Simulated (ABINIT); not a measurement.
# Phonon calculation, with input and output: HfB (part 1 of 2)

HfB (Fm-3m, 2 atoms in the cell), computed with Kohn-Sham DFT of a periodic cell, PBE with D3(BJ), SPMS NC PBE v1.0, no spin polarisation (ABINIT 10.8.3).

The structure derives from an entry of the Crystallography Open Database.

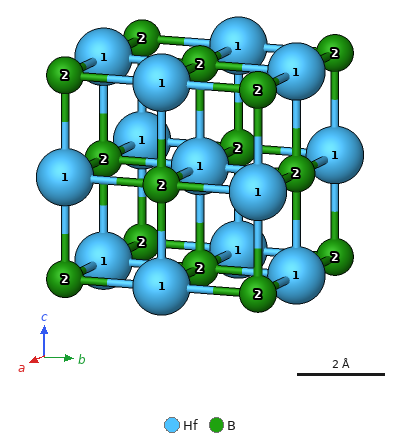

The structure (ball-and-stick view of the cell 4 times as large as that of the calculation, set on its symmetry axes, seen slightly off an axis; atoms are numbered from 1 in the order of the input). An atom can appear more than once, as a periodic image.

### The input
```
# Datasets
ndtset 2

# Pseudopotentials
pp_dirpath "./"
pseudos "72_Hf_12_2.3_3.0_pbe_n_v1.0.psp8, 05_B_3_1.5_1.7_pbe_n_v1.0.psp8"

# Structure
acell 3.3936735778 3.3936735778 3.3936735778 Angstrom
rprim
     0.0000000000     0.7071067812     0.7071067812
     0.7071067812     0.0000000000     0.7071067812
     0.7071067812     0.7071067812     0.0000000000
ntypat 2
znucl 72 5
natom 2
typat 1 2
chkprim 0
chksymtnons 0
tolsym 1.0e-6
xred
            1/2            1/2            1/2
            0.0            0.0            0.0

# Plane-wave basis
ecut 816.341587 eV
ecutsm 0.5

# k points
ngkpt 8 8 8
nshiftk 1
shiftk 0.0 0.0 0.0

# Exchange and correlation
ixc 11
vdw_xc 7

# Bands and occupations
nband 16
occopt 3
tsmear 0.00183747

# SCF cycle
nstep 80
nnsclo 2

# Output
prteig 0
prtebands 0
prtwf 0
prtden 0
prtpot 0

# Dataset 1: ground state
kptopt1 1
tolvrs1 1.0e-15
prtwf1 1
tolwfr1 1.0e-14
nbdbuf1 4
nline1 6

# Dataset 2: response at q = 0 to atomic displacements
rfphon2 1
rfatpol2 1 2
rfdir2 1 1 1
getwfk2 1
kptopt2 2
nqpt2 1
qpt2 0.0 0.0 0.0
tolvrs2 1.0e-7
```

### File mrgddb.in
```
merged_DDB
HfB
2
runo_DS1_DDB
runo_DS2_DDB
```

### File anaddb.abi
```
ddb_filepath "merged_DDB"
output_file "anaddb.abo"
outdata_prefix "ana"
asr 2
chneut 0
dipdip 0
dieflag 0
enunit 0
eivec 1
nph1l 1
qph1l 0.0 0.0 0.0 1.0
```

Machine: 1 thread of Arm Neoverse N1, 98 GiB of memory available, shared host.

Launched with:
```bash
abinit run.abi > log 2>&1
mrgddb < mrgddb.in > mrgddb.log 2>&1
anaddb anaddb.abi > anaddb.log 2>&1
```

### Log
```
.Version 10.8.3 of ABINIT
 DATASET    1 : space group Fm -3 m (#225); Bravais cF (face-center cubic)
================================================================================
 Values of the parameters that define the memory need for DATASET  1.
     intxc =       0    ionmov =       0      iscf =       7    lmnmax =       8
     lnmax =       8     mgfft =      32  mpssoang =       4    mqgrid =    3001
     natom =       2  nloc_mem =       1    nspden =       1   nspinor =       1
    nsppol =       1      nsym =      48    n1xccc =    2501    ntypat =       2
    occopt =       3   xclevel =       2
       mpw =        1476          nfft =       32768          nkpt =          29
================================================================================
================================================================================

 DATASET    2 : space group Fm -3 m (#225); Bravais cF (face-center cubic)
================================================================================
 Values of the parameters that define the memory need for DATASET  2 (RF).
     intxc =       0      iscf =       7    lmnmax =       8     lnmax =       8
     mgfft =      32  mpssoang =       4    mqgrid =    3001     natom =       2
  nloc_mem =       1    nspden =       1   nspinor =       1    nsppol =       1
      nsym =      48    n1xccc =    2501    ntypat =       2    occopt =       3
   xclevel =       2
      nfft =       32768          nkpt =         260
================================================================================
================================================================================

--------------------------------------------------------------------------------
------------- Echo of variables that govern the present computation ------------
--------------------------------------------------------------------------------
 -outvars: echo values of preprocessed input variables --------
            acell      6.4131136228E+00  6.4131136228E+00  6.4131136228E+00 Bohr
              amu      1.78490000E+02  1.08110000E+01
          chkprim           0
      chksymtnons           0
             ecut      3.00000000E+01 Hartree
           ecutsm      5.00000000E-01 Hartree
           getwfk1          0
           getwfk2          1
                       outvar_i_n : Printing only first  50 k-points.
              ixc          11
           jdtset        1    2
                       outvar_i_n : Printing only first  50 k-points.
           kptopt1          1
           kptopt2          2
         kptrlatt        8    0    0      0    8    0      0    0    8
          kptrlen      5.13049090E+01
            natom           2
            nband1         16
            nband2         16
           nbdbuf1          4
           nbdbuf2          2
           ndtset           2
            ngfft          32      32      32
             nkpt1         29
             nkpt2        260
            nline1          6
            nline2          4
           nnsclo           2
             nqpt1          0
             nqpt2          1
            nstep          80
             nsym          48
           ntypat           2
                       prtocc : prtvol=0, do not print more k-points.
           occopt           3
        optdriver1          0
        optdriver2          1
           prtden           0
        prtebands           0
           prteig           0
            prtwf1          1
            prtwf2          0
           rfphon1          0
           rfphon2          1
            rprim      0.0000000000E+00  7.0710678120E-01  7.0710678120E-01
                       7.0710678120E-01  0.0000000000E+00  7.0710678120E-01
                       7.0710678120E-01  7.0710678120E-01  0.0000000000E+00
          spgroup         225
           tolsym      1.00000000E-06
           tolvrs1     1.00000000E-15
           tolvrs2     1.00000000E-07
           tolwfr1     1.00000000E-14
           tolwfr2     0.00000000E+00
           tsmear      1.83747000E-03 Hartree
            typat      1  2
           vdw_xc           7
                       outvars : Printing only first  50 k-points.
           xangst      2.3996896000E+00  2.3996896000E+00  2.3996896000E+00
                       0.0000000000E+00  0.0000000000E+00  0.0000000000E+00
            xcart      4.5347561313E+00  4.5347561313E+00  4.5347561313E+00
                       0.0000000000E+00  0.0000000000E+00  0.0000000000E+00
             xred      5.0000000000E-01  5.0000000000E-01  5.0000000000E-01
                       0.0000000000E+00  0.0000000000E+00  0.0000000000E+00
            znucl       72.00000    5.00000

================================================================================

 chkinp: Checking input parameters for consistency, jdtset=   1.

 chkinp: Checking input parameters for consistency, jdtset=   2.

================================================================================
== DATASET  1 ==================================================================

--- !DatasetInfo
iteration_state: {dtset: 1, }
dimensions: {natom: 2, nkpt: 29, mband: 16, nsppol: 1, nspinor: 1, nspden: 1, mpw: 1476, }
cutoff_energies: {ecut:  30.0, pawecutdg:  -1.0, }
electrons: {nelect:   1.50000000E+01, charge:   0.00000000E+00, occopt:   3.00000000E+00, tsmear:   1.83747000E-03, }
meta: {optdriver: 0, ionmov: 0, optcell: 0, iscf: 7, paral_kgb: 0, }
...

 Exchange-correlation functional for the present dataset will be:
  GGA: Perdew-Burke-Ernzerhof functional - ixc=11
  J.P.Perdew, K.Burke, M.Ernzerhof, PRL 77, 3865 (1996)

 Real(R)+Recip(G) space primitive vectors, cartesian coordinates (Bohr,Bohr^-1):
 R(1)=  0.0000000  4.5347561  4.5347561  G(1)= -0.1102595  0.1102595  0.1102595
 R(2)=  4.5347561  0.0000000  4.5347561  G(2)=  0.1102595 -0.1102595  0.1102595
 R(3)=  4.5347561  4.5347561  0.0000000  G(3)=  0.1102595  0.1102595 -0.1102595
 Unit cell volume ucvol=  1.8650557E+02 bohr^3
 Angles (23,13,12)=  6.00000000E+01  6.00000000E+01  6.00000000E+01 degrees

 getcut: wavevector=  0.0000  0.0000  0.0000  ngfft=  32  32  32
         ecut(hartree)=     30.000   => boxcut(ratio)=   2.02374

--- Pseudopotential description ------------------------------------------------
- pspini: atom type   1  psp file is ./72_Hf_12_2.3_3.0_pbe_n_v1.0.psp8
  72.00000  12.00000    210704                znucl, zion, pspdat
    8   11    3    4       600   0.00000      pspcod,pspxc,lmax,lloc,mmax,r2well
    5.99000000000000    5.40000000000000    0.00000000000000   rchrg,fchrg,qchrg
     nproj     2     2     2     2
     extension_switch     1

- pspini: atom type   2  psp file is ./05_B_3_1.5_1.7_pbe_n_v1.0.psp8
   5.00000   3.00000    210704                znucl, zion, pspdat
    8   11    1    4       600   0.00000      pspcod,pspxc,lmax,lloc,mmax,r2well
    5.99000000000000    2.90000000000000    0.00000000000000   rchrg,fchrg,qchrg
     nproj     2     2
     extension_switch     1

   6.40079212E+02                                ecore*ucvol(ha*bohr**3)
--------------------------------------------------------------------------------

================================================================================

--- !BeginCycle
iteration_state: {dtset: 1, }
solver: {iscf: 7, nstep: 80, nline: 6, wfoptalg: 0, }
tolerances: {tolwfr: 1.00E-14, tolvrs: 1.00E-15, }
...

     iter   Etot(hartree)      deltaE(h)  residm     vres2
 ETOT  1  -59.402038612413    -5.940E+01 4.244E-02 2.035E+02
 ETOT  2  -59.459410151746    -5.737E-02 3.042E-05 7.360E+01
 ETOT  3  -59.477000848064    -1.759E-02 1.289E-07 5.407E-02
 ETOT  4  -59.477013775832    -1.293E-05 8.397E-12 7.334E-04
 ETOT  5  -59.477013953689    -1.779E-07 2.068E-14 2.858E-06
 ETOT  6  -59.477013954222    -5.330E-10 9.998E-15 1.400E-07
 ETOT  7  -59.477013954246    -2.360E-11 9.607E-15 5.983E-10
 ETOT  8  -59.477013954246    -2.487E-13 9.966E-15 2.362E-12
 ETOT  9  -59.477013954246    -3.482E-13 9.951E-15 8.953E-14
 ETOT 10  -59.477013954246     4.405E-13 9.913E-15 5.151E-15
 ETOT 11  -59.477013954247    -1.151E-12 9.948E-15 1.742E-17

 At SCF step   11  max residual=  9.95E-15 < tolwfr=  1.00E-14 AND vres2   =  1.74E-17 < tolvrs=  1.00E-15 =>converged.

 Cartesian components of stress tensor (hartree/bohr^3)
  sigma(1 1)= -2.29528912E-09  sigma(3 2)=  0.00000000E+00
  sigma(2 2)= -2.29528913E-09  sigma(3 1)=  0.00000000E+00
  sigma(3 3)= -2.29528912E-09  sigma(2 1)=  0.00000000E+00

--- !ResultsGS
iteration_state: {dtset: 1, }
comment   : Summary of ground state results
lattice_vectors:
- [  0.0000000,   4.5347561,   4.5347561, ]
- [  4.5347561,   0.0000000,   4.5347561, ]
- [  4.5347561,   4.5347561,   0.0000000, ]
lattice_lengths: [   6.41311,    6.41311,    6.41311, ]
lattice_angles: [ 60.000,  60.000,  60.000, ] # degrees, (23, 13, 12)
lattice_volume:   1.8650557E+02
convergence: {deltae: -1.151E-12, res2:  1.742E-17, residm:  9.948E-15, diffor: null, }
etotal    :  -5.94770140E+01
entropy   :   0.00000000E+00
fermie    :   2.49674537E-01
cartesian_stress_tensor: # hartree/bohr^3
- [ -2.29528912E-09,   0.00000000E+00,   0.00000000E+00, ]
- [  0.00000000E+00,  -2.29528913E-09,   0.00000000E+00, ]
- [  0.00000000E+00,   0.00000000E+00,  -2.29528912E-09, ]
pressure_GPa:   6.7530E-05
xred      :
- [  5.0000E-01,   5.0000E-01,   5.0000E-01, Hf]
- [  0.0000E+00,   0.0000E+00,   0.0000E+00,  B]
cartesian_forces: # hartree/bohr
- [ -5.79862792E-32,  -5.79862792E-32,   1.73958838E-31, ]
- [  5.79862792E-32,   5.79862792E-32,  -1.73958838E-31, ]
force_length_stats: {min:   1.92318731E-31, max:   1.92318731E-31, mean:   1.92318731E-31, }
...

 Integrated electronic density in atomic spheres:
 ------------------------------------------------
 Atom  Sphere_radius  Integrated_density
    1        2.00000          8.43537644
    2        2.00000          2.46274872
================================================================================

 ----iterations are completed or convergence reached----

 Mean square residual over all n,k,spin=   43.238E-16; max=  99.479E-16
 reduced coordinates (array xred) for    2 atoms
       0.500000000000      0.500000000000      0.500000000000
       0.000000000000      0.000000000000      0.000000000000
 rms dE/dt=  7.4375E-31; max dE/dt=  1.0518E-30; dE/dt below (all hartree)
    1      -0.000000000000     -0.000000000000      0.000000000000
    2       0.000000000000      0.000000000000      0.000000000000

 cartesian coordinates (angstrom) at end:
    1      2.39968960004165     2.39968960004165     2.39968960004165
    2      0.00000000000000     0.00000000000000     0.00000000000000

 cartesian forces (hartree/bohr) at end:
    1     -0.00000000000000    -0.00000000000000     0.00000000000000
    2      0.00000000000000     0.00000000000000    -0.00000000000000
 frms,max,avg= 1.1103527E-31 1.7395884E-31   0.000E+00  0.000E+00  0.000E+00 h/b

 cartesian forces (eV/Angstrom) at end:
    1     -0.00000000000000    -0.00000000000000     0.00000000000000
    2      0.00000000000000     0.00000000000000    -0.00000000000000
 frms,max,avg= 5.7096632E-30 8.9453231E-30   0.000E+00  0.000E+00  0.000E+00 e/A
 length scales=  6.413113622772  6.413113622772  6.413113622772 bohr
              =  3.393673577800  3.393673577800  3.393673577800 angstroms
 Fermi (or HOMO) energy (hartree) =   0.24967   Average Vxc (hartree)=  -0.44512
 Eigenvalues (hartree) for nkpt=  29  k points:
 kpt#   1, nband= 16, wtk=  0.00195, kpt=  0.0000  0.0000  0.0000 (reduced coord)
  -1.97035   -0.81329   -0.81329   -0.81329   -0.09050    0.32400    0.32400    0.32400
   0.38141    0.38141    0.38141    0.38684    0.38684    0.66008    0.66208    1.10019
      occupation numbers for kpt#   1
   2.00000    2.00000    2.00000    2.00000    2.00000    0.00000    0.00000    0.00000
   0.00000    0.00000    0.00000    0.00000    0.00000    0.00000    0.00000    0.00000
 prteigrs : prtvol=0 or 1, do not print more k-points.
```

Run time: the PBE+D3(BJ) phonon run behind this took 6 min of wall time on one thread of Arm Neoverse N1. The machine was shared with other jobs, which can slow a run.
